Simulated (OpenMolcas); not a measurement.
Multiconfigurational calculation for Ti²⁺

Ti²⁺, among 5 point charges of −2 e at 1.81 Å, square pyramid (C4v), axial distortion 1.19, whose field is part of the energies. Computed at this level: state-averaged CASSCF, active space 2 electrons in the shell 3d, basis ANO-RCC-VDZP, DKH2 scalar Hamiltonian, spin-orbit coupling by RASSI with atomic mean-field integrals (OpenMolcas).

## Input file
```
&GATEWAY
Coord
1

Ti 0.0 0.0 0.0
Basis=ANO-RCC-VDZP
Group=NoSym
NoMove
AngMom=0.0 0.0 0.0
AMFI
XField
5 Angstrom 0
1.810000 0.000000 0.000000 -2.000000
0.000000 1.810000 0.000000 -2.000000
-1.810000 0.000000 0.000000 -2.000000
0.000000 -1.810000 0.000000 -2.000000
0.000000 0.000000 2.153900 -2.000000
&SEWARD
&RASSCF
FileOrb=start.orb
Symmetry=1
Spin=3
nActEl=2 0 0
Inactive=9
Ras2=5
CIRoot=10 10 1
SDav=10
CIMx=300
Iter=120 100
PrWF=0.3
OrbListing=Nothing
MaxOrb=0
SupSym
1
10 10 11 12 13 14 23 24 25 26 27
>>> COPY $Project.JobIph JOB001
&RASSCF
FileOrb=start.orb
Symmetry=1
Spin=1
nActEl=2 0 0
Inactive=9
Ras2=5
CIRoot=15 15 1
SDav=15
CIMx=300
Iter=120 100
PrWF=0.3
OrbListing=Nothing
MaxOrb=0
SupSym
1
10 10 11 12 13 14 23 24 25 26 27
>>> COPY $Project.JobIph JOB002
&RASSI
NrOfJobIphs=2 10 15
1 2 3 4 5 6 7 8 9 10
1 2 3 4 5 6 7 8 9 10 11 12 13 14 15
IphNames
JOB001
JOB002
EJob
SpinOrbit
DIPRint=1.0
SOCoupling=1000.0
Subsets=2
Property=9
'ANGMOM' 1 'ANGMOM' 2 'ANGMOM' 3 'MLTPL  1' 1 'MLTPL  1' 2 'MLTPL  1' 3
'AMFI' 1 'AMFI' 2 'AMFI' 3
SOProperty=3
'ANGMOM' 1 'ANGMOM' 2 'ANGMOM' 3
```

The file start.orb holds starting orbitals from an earlier step. A driver script formed the levels outside the program, from RASSI's spin-orbit matrix and the active-space energies, averaged over the components of each term or state.

Command:
```bash
OMP_NUM_THREADS=1 MOLCAS_MEM=1689 MOLCAS_PROJECT=a pymolcas a.inp > a.log  # once for each step of the input, in one work folder
```

## Output (extracts)
```
--- SEWARD ---
Basis set label: TI.ANO-RCC...5S4P2D1F.

      Electronic valence basis set:
      ------------------
      Associated Effective Charge  22.000000 au
      Associated Actual Charge     22.000000 au
      Nuclear Model: Point charge

      Shell  nPrim  nBasis  Cartesian Spherical Contaminant
         s      21       5        X
         p      15       4        X
         d      10       2                 X
         f       6       1                 X
                  Relativistic Douglas-Kroll-Hess integrals:
                    - DKH order of Hamiltonian: 2
                    - DKH order of Properties : 0
                  Atomic mean-field integrals
--- RASSCF ---
Wave function specifications:
      -----------------------------

      Number of closed shell electrons          18
      Number of electrons in active shells       2
      Max number of holes in RAS1 space          0
      Max nr of electrons in RAS3 space          0
      Number of inactive orbitals                9
      Number of active orbitals                  5
      Number of secondary orbitals              20
      Spin quantum number                      1.0
      State symmetry                             1
Orbital specifications:
      -----------------------

      Symmetry species                           1
                                                 a
      Frozen orbitals                            0
      Inactive orbitals                          9
      Active orbitals                            5
      RAS1 orbitals                              0
      RAS2 orbitals                              5
      RAS3 orbitals                              0
      Secondary orbitals                        20
      Deleted orbitals                           0
      Number of basis functions                 34
      Number of CSFs                            10
      Number of root(s) required                10
      Iter CI   SX   CI       RASSCF       Energy    max ROT     max BLB   max BLB  Level Ln srch  Step   QN
          iter iter root      energy       change     param      element    value   shift minimum  type update
 Nr of preliminary CI iterations:   1
        1   1    7    0  -857.71712500    0.00E+00  -1.69E-01*   8  30 1 -9.43E-02*  0.15   0.00    SX    NO
        2   1    7    0  -857.73981241   -2.27E-02*  3.78E-02    9  22 1  2.97E-02*  0.14   0.00    SX    NO
        3   1    7    0  -857.74110676   -1.29E-03* -9.64E-03    7  20 1 -1.22E-02*  0.12   0.00    SX    NO
        4   1    6    0  -857.74120572   -9.90E-05*  4.86E-03    9  22 1  5.19E-03*  0.13   0.00    SX    NO
        5   1    6    0  -857.74122236   -1.66E-05* -1.20E-03    8  21 1 -2.53E-03*  0.12   0.69    QN   YES
        6   1    5    0  -857.74122712   -4.76E-06*  5.31E-05    7  20 1 -1.40E-04*  0.12   1.02    QN   YES
        7   1    5    0  -857.74122715   -2.93E-08* -2.16E-05    9  15 1  2.85E-05   0.12   1.25    QN   YES
        8   1    3    0  -857.74122715   -1.48E-09   9.65E-07    9  19 1 -5.71E-07   0.12   1.01    QN   YES
      Convergence after  8 iterations
        9   1    3    0  -857.74122715   -1.48E-12   9.65E-07    9  16 1  1.17E-07   0.12   1.01    QN   YES
      Natural orbitals and occupation numbers for root  1
      sym 1:   0.008075   0.991925   0.000000   0.991925   0.008075
      Natural orbitals and occupation numbers for root  2
      sym 1:   0.000000   0.982468   0.982468   0.017532   0.017532
      Natural orbitals and occupation numbers for root  3
      sym 1:   0.982468  -0.000000   0.017532   0.982468   0.017532
::    RASSCF root number  1 Total energy:   -857.83825566
::    RASSCF root number  2 Total energy:   -857.79950822
::    RASSCF root number  3 Total energy:   -857.79950822
::    RASSCF root number  4 Total energy:   -857.76966632
::    RASSCF root number  5 Total energy:   -857.76966632
::    RASSCF root number  6 Total energy:   -857.75413010
::    RASSCF root number  7 Total energy:   -857.70053083
::    RASSCF root number  8 Total energy:   -857.70053083
::    RASSCF root number  9 Total energy:   -857.67431961
::    RASSCF root number 10 Total energy:   -857.60615541
--- RASSCF ---
Wave function specifications:
      -----------------------------

      Number of closed shell electrons          18
      Number of electrons in active shells       2
      Max number of holes in RAS1 space          0
      Max nr of electrons in RAS3 space          0
      Number of inactive orbitals                9
      Number of active orbitals                  5
      Number of secondary orbitals              20
      Spin quantum number                      0.0
      State symmetry                             1
Orbital specifications:
      -----------------------

      Symmetry species                           1
                                                 a
      Frozen orbitals                            0
      Inactive orbitals                          9
      Active orbitals                            5
      RAS1 orbitals                              0
      RAS2 orbitals                              5
      RAS3 orbitals                              0
      Secondary orbitals                        20
      Deleted orbitals                           0
      Number of basis functions                 34
      Number of CSFs                            15
      Number of root(s) required                15
      Iter CI   SX   CI       RASSCF       Energy    max ROT     max BLB   max BLB  Level Ln srch  Step   QN
          iter iter root      energy       change     param      element    value   shift minimum  type update
 Nr of preliminary CI iterations:   1
        1   1    4    0  -857.68756099    0.00E+00   2.75E-02   14  27 1 -7.84E-03*  0.10   0.00    SX    NO
        2   1    7    0  -857.68827504   -7.14E-04* -9.86E-03    7  22 1 -1.38E-02*  0.09   0.00    SX    NO
        3   1    7    0  -857.68836666   -9.16E-05* -7.46E-03    7  22 1  5.02E-03*  0.09   0.00    SX    NO
        4   1    6    0  -857.68839102   -2.44E-05* -3.95E-03    7  22 1 -3.63E-03*  0.09   0.00    SX    NO
        5   1    6    0  -857.68839889   -7.87E-06* -1.51E-03    7  22 1  1.96E-03*  0.09   0.63    QN   YES
        6   1    4    0  -857.68840296   -4.08E-06*  3.03E-05    7  19 1  2.61E-05   0.09   1.01    QN   YES
        7   1    4    0  -857.68840296   -1.83E-09   7.42E-06    7  19 1  8.89E-06   0.09   1.27    QN   YES
      Convergence after  7 iterations
        8   1    4    0  -857.68840296   -1.10E-10   7.42E-06    7  19 1  3.84E-07   0.09   1.27    QN   YES
      Natural orbitals and occupation numbers for root  1
      sym 1:   0.013833   0.986167   0.013833   0.986167   0.000000
      Natural orbitals and occupation numbers for root  2
      sym 1:  -0.000000   0.995754   0.004246   0.995754   0.004246
      Natural orbitals and occupation numbers for root  3
      sym 1:   0.084293   0.921899   0.059400   0.921899   0.012508
::    RASSCF root number  1 Total energy:   -857.79499801
::    RASSCF root number  2 Total energy:   -857.79441751
::    RASSCF root number  3 Total energy:   -857.76547230
::    RASSCF root number  4 Total energy:   -857.75356105
::    RASSCF root number  5 Total energy:   -857.75356105
::    RASSCF root number  6 Total energy:   -857.73360629
::    RASSCF root number  7 Total energy:   -857.73360629
::    RASSCF root number  8 Total energy:   -857.70501321
::    RASSCF root number  9 Total energy:   -857.69688675
::    RASSCF root number 10 Total energy:   -857.65797118
::    RASSCF root number 11 Total energy:   -857.65797118
::    RASSCF root number 12 Total energy:   -857.63277812
::    RASSCF root number 13 Total energy:   -857.61148518
::    RASSCF root number 14 Total energy:   -857.58099074
::    RASSCF root number 15 Total energy:   -857.45372559
--- RASSI ---
SPIN-FREE ENERGIES:
  (Shifted by EMIN (a.u.) =       -857.8382556562)

 SF State       Relative EMIN(au)   Rel lowest level(eV)    D:o, cm**(-1)      L_eff

     1             0.0000000000        0.0000000000              0.0000         2.8
     2             0.0387474394        1.0543715401           8504.0800         2.8
     3             0.0387474394        1.0543715401           8504.0800         2.8
    11             0.0432576468        1.1771005340           9493.9561         3.0
    12             0.0438381503        1.1928968410           9621.3619         3.1
     4             0.0685893406        1.8664110381          15053.6202         2.3
     5             0.0685893406        1.8664110381          15053.6202         2.3
    13             0.0727833527        1.9805359236          15974.0995         3.3
     6             0.0841255570        2.2891730239          18463.4256         3.0
    14             0.0846946054        2.3046576216          18588.3173         3.3
    15             0.0846946054        2.3046576216          18588.3173         3.3
    16             0.1046493673        2.8476543546          22967.8813         3.5
    17             0.1046493673        2.8476543546          22967.8813         3.5
    18             0.1332424494        3.6257117549          29243.3375         2.8
     7             0.1377248278        3.7476834840          30227.1058         2.2
     8             0.1377248278        3.7476834840          30227.1058         2.2
    19             0.1413689028        3.8468438181          31026.8878         3.2
     9             0.1639360504        4.4609271877          35979.8042         2.9
    20             0.1802844766        4.9057905280          39567.8691         3.4
    21             0.1802844766        4.9057905280          39567.8691         3.4
    22             0.2054775343        5.5913285503          45097.1061         2.9
    23             0.2267704801        6.1707391239          49770.3675         3.1
    10             0.2321002453        6.3157694226          50940.1158         1.4
    24             0.2572649114        7.0005348730          56463.1216         3.9
    25             0.3845300650       10.4635961221          84394.5943         2.5
     Dipole printing threshold changed to   1.00000000E+00

++ Dipole transition strengths (spin-free states):
   -----------------------------------------------
     for osc. strength at least  1.00000000E+00

  ( Max oscillator strength is only    1.3857544999757470E-036 )
--
Eigenvalues of complex Hamiltonian:
   -----------------------------------
  (Shifted by EMIN (a.u.) =       -857.8382556562)

 SO State       Relative EMIN(au)   Rel lowest level(eV)    D:o, cm**(-1)     J-value

     1            -0.0000164117        0.0000000000              0.0000         3.0
     2            -0.0000097784        0.0001805017              1.4558         2.9
     3            -0.0000097784        0.0001805017              1.4558         2.9
     4             0.0386464956        1.0520713050           8485.5273         2.7
     5             0.0386535874        1.0522642814           8487.0838         2.7
     6             0.0387471135        1.0548092575           8507.6104         2.8
     7             0.0387471135        1.0548092575           8507.6104         2.8
     8             0.0387572783        1.0550858556           8509.8413         2.6
     9             0.0388268301        1.0569784565           8525.1062         2.7
    10             0.0432491189        1.1773150636           9495.6864         2.4
    11             0.0439119146        1.1953506549           9641.1532         2.5
    12             0.0682620476        1.8579515285          14985.3897         1.3
    13             0.0682829257        1.8585196491          14989.9719         1.3
    14             0.0685842299        1.8667185553          15056.1005         1.6
    15             0.0685842299        1.8667185553          15056.1005         1.6
    16             0.0688840036        1.8748758123          15121.8932         1.3
    17             0.0689110073        1.8756106203          15127.8199         1.3
    18             0.0728069583        1.9816248496          15982.8823         3.2
    19             0.0839628893        2.2851931958          18431.3261         2.6
    20             0.0839628893        2.2851931958          18431.3261         2.6
    21             0.0841355933        2.2898927127          18469.2303         2.7
    22             0.0848563182        2.3095046338          18627.4111         3.0
    23             0.0848563182        2.3095046338          18627.4111         3.0
    24             0.1046452863        2.8479898889          22970.5876         3.0
    25             0.1046452863        2.8479898889          22970.5876         3.0
    26             0.1332435776        3.6261890396          29247.1870         2.6
    27             0.1377097838        3.7477207023          30227.4060         1.7
    28             0.1377141287        3.7478389332          30228.3596         1.7
    29             0.1377285749        3.7482320325          30231.5301         1.7
    30             0.1377295609        3.7482588645          30231.7466         1.9
    31             0.1377295609        3.7482588645          30231.7466         1.9
    32             0.1377449056        3.7486764157          30235.1143         1.7
    33             0.1413692500        3.8472998493          31030.5660         2.6
    34             0.1639375230        4.4614138439          35983.7294         2.5
    35             0.1639375230        4.4614138439          35983.7294         2.5
    36             0.1639604712        4.4620382956          35988.7659         2.7
    37             0.1802961198        4.9065539384          39574.0264         2.6
    38             0.1802961198        4.9065539384          39574.0264         2.6
    39             0.2054701980        5.5915755037          45099.0979         1.3
    40             0.2267770185        6.1713636282          49775.4045         2.5
    41             0.2321026474        6.3162813721          50944.2449         1.6
Weights of the five most important spin-orbit-free states for each spin-orbit state.

 SO State  Total energy (au)           Spin-free states, spin, and weights
 -------------------------------------------------------------------------------------------------------
    1        -0.000016       1 1.0  0.9996    3 1.0  0.0002    2 1.0  0.0002   13 0.0  0.0000    5 1.0  0.0000
    2        -0.000010       1 1.0  0.9998    2 1.0  0.0001    3 1.0  0.0001   15 0.0  0.0000   14 0.0  0.0000
    3        -0.000010       1 1.0  0.9998    3 1.0  0.0001    2 1.0  0.0001   14 0.0  0.0000   15 0.0  0.0000
    4         0.038646       2 1.0  0.5000    3 1.0  0.5000    4 1.0  0.0000    5 1.0  0.0000    8 1.0  0.0000
    5         0.038654       3 1.0  0.4998    2 1.0  0.4998    1 1.0  0.0003   18 0.0  0.0001    4 1.0  0.0000
    6         0.038747       3 1.0  0.9997    1 1.0  0.0002    6 1.0  0.0001   17 0.0  0.0000   16 0.0  0.0000
    7         0.038747       2 1.0  0.9997    1 1.0  0.0002    6 1.0  0.0001   16 0.0  0.0000   17 0.0  0.0000
    8         0.038757       3 1.0  0.4925    2 1.0  0.4925   12 0.0  0.0148    6 1.0  0.0002    5 1.0  0.0000
    9         0.038827       2 1.0  0.4984    3 1.0  0.4984   11 0.0  0.0032    5 1.0  0.0000    4 1.0  0.0000
   10         0.043249      11 0.0  0.9959    3 1.0  0.0016    2 1.0  0.0016    4 1.0  0.0005    5 1.0  0.0005
   11         0.043912      12 0.0  0.9852    2 1.0  0.0074    3 1.0  0.0074    7 1.0  0.0000    8 1.0  0.0000
   12         0.068262       4 1.0  0.4998    5 1.0  0.4998    6 1.0  0.0002    3 1.0  0.0000    2 1.0  0.0000
```

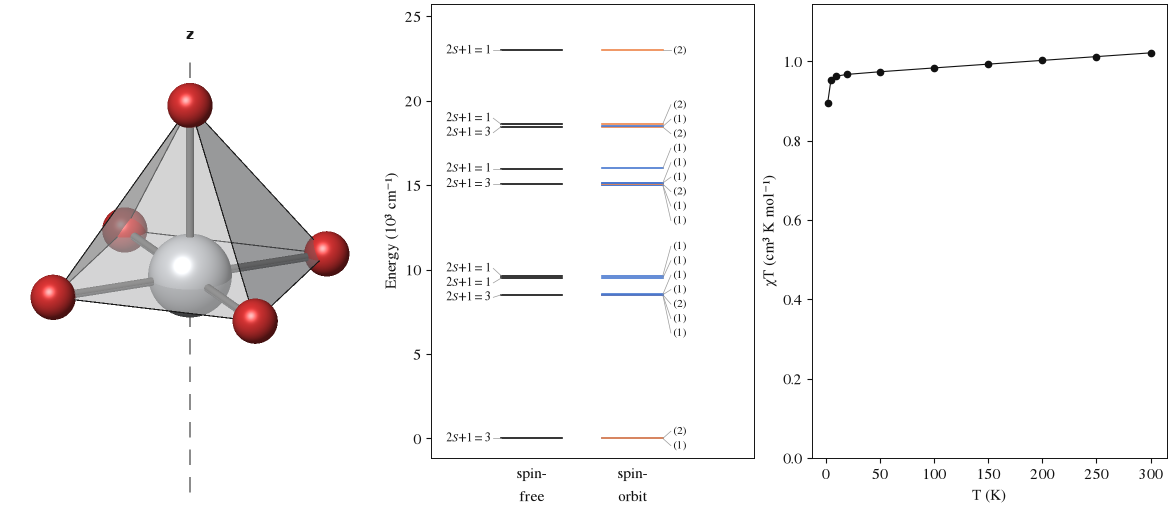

Ti²⁺ (3d²) among 5 point charges of −2 e at 1.81 Å, arranged as: square pyramid (C4v), axial distortion 1.19, with its levels and susceptibility. Labels give the representation in O, Td, D4 or D3 as the site allows (double group for half-integer spin) where it could be assigned and, in brackets, the degeneracy; spin-free states, where drawn, share the zero of the spin-orbit levels. Powder susceptibility by Van Vleck's formula. The ground level is non-degenerate, 100 % from states of spin multiplicity 3. The next level lies at 1.5 cm⁻¹. χT is 0.896 cm³ K mol⁻¹ at 2 K and 1.02 at 300 K, an effective moment of 2.86 μB.

## Results in brief

- outcome: converged
- energy of the lowest spin-free term: −857.83826 hartree
- energy of the lowest spin-orbit level: −857.83827 hartree
- largest spread among components of a term: 0.0 cm⁻¹
- hardware: 1 thread of Intel Xeon (Sapphire Rapids), 16 GiB of memory available, shared host
- wall time: 5.1 s
- peak memory: 0.35 GiB

## Notes

Without dynamic correlation the splittings between terms come out too large, often by 20 to 50 %. Caveats: point charges lack covalency, field too small at true ligand charges.
